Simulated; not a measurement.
## Single-point calculation, with input and output: CH$_{6}$BNSSi

- system: CH$_{6}$BNSSi
- method: RKS B2PLYP (frozen core)/def2-TZVPP

The geometry comes from this level: PBE0-D4/def2-TZVP.

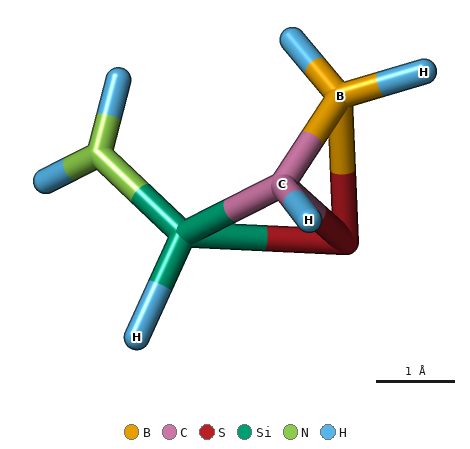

Figure 1. The structure (stick view, seen at a tilt).

### Input
```yaml
crystal:
  periodic: [false, false, false]
  atoms:
    - {symbol: B, position_ang: [-0.248710, -1.567103, 0.554352]}
    - {symbol: C, position_ang: [0.017800, -0.188664, 1.242852]}
    - {symbol: S, position_ang: [-1.745013, -0.157343, 0.452214]}
    - {symbol: Si, position_ang: [-0.046662, 1.083271, -0.042647]}
    - {symbol: N, position_ang: [0.861223, 0.927551, -1.454644]}
    - {symbol: H, position_ang: [0.186111, -1.780604, -0.544926]}
    - {symbol: H, position_ang: [-0.609265, -2.487856, 1.230027]}
    - {symbol: H, position_ang: [0.002554, -0.021679, 2.314028]}
    - {symbol: H, position_ang: [-0.283300, 2.509684, 0.248849]}
    - {symbol: H, position_ang: [1.129544, 0.015364, -1.788222]}
    - {symbol: H, position_ang: [0.801118, 1.610478, -2.191181]}
basis:
  gaussian: {orbitals: def2-TZVPP}
hamiltonian: {xc: {name: B2PLYP}}
```

### What the program printed
```
Functional definition: B2PLYP
  name "B2PLYP"
  cite "Grimme, J. Chem. Phys. 124, 034108 (2006) doi:10.1063/1.2148954"
  cite "Becke, Phys. Rev. A 38, 3098 (1988) doi:10.1103/PhysRevA.38.3098"
  cite "Lee, Yang & Parr, Phys. Rev. B 37, 785 (1988) doi:10.1103/PhysRevB.37.785"
  parameter a = 0.53
  parameter c = 0.27
  exchange = (1 - a)*b88_x + a*exact_x
  correlation = (1 - c)*lyp_c + c*(mp2_os + mp2_ss)
1512 factors; integrals over basis functions are off by at most 9.6e-4 eV
mean field evaluation 1: about -21991.9953 eV, gradient 6.1e1 eV
mean field evaluation 2: about -21992.2031 eV, gradient 6.1e1 eV
mean field evaluation 4: about -21999.8887 eV, gradient 6.4e0 eV
mean field evaluation 8: about -22000.0041 eV, gradient 6.7e-1 eV
mean field evaluation 16: about -22000.0053 eV, gradient 5.1e-4 eV
mean field -22000.00526893 eV, -808.4852814942 hartree, gradient 4.3e-6 eV, S^2 0.000000; 0 other end points of the search recorded, 0 dependent functions left out
13 core orbitals not correlated: weight in the atoms' cores, before any rotation towards them, 1.000 or more for the frozen orbitals, at most 0.000 for the correlated occupied ones
reference -22000.00544283 eV, -808.4852878847 hartree; 14, 14 occupied and 234, 234 virtual orbitals, 1512 factors
second order -26.28525826 eV of doubles, -0.00000000 eV of singles
Total energy: -22007.10246256 eV, -808.7460985492 hartree
```

### Key numbers

```csv
quantity,value
outcome,converged
total energy,−22007.1025 eV
mean-field energy,−22000.0054 eV
SCF solution under orbital rotations,stable
hardware,"4 CPU threads, shared host"
wall time,4.3 s (CPU time 16 s)
peak memory,0.73 GiB
```
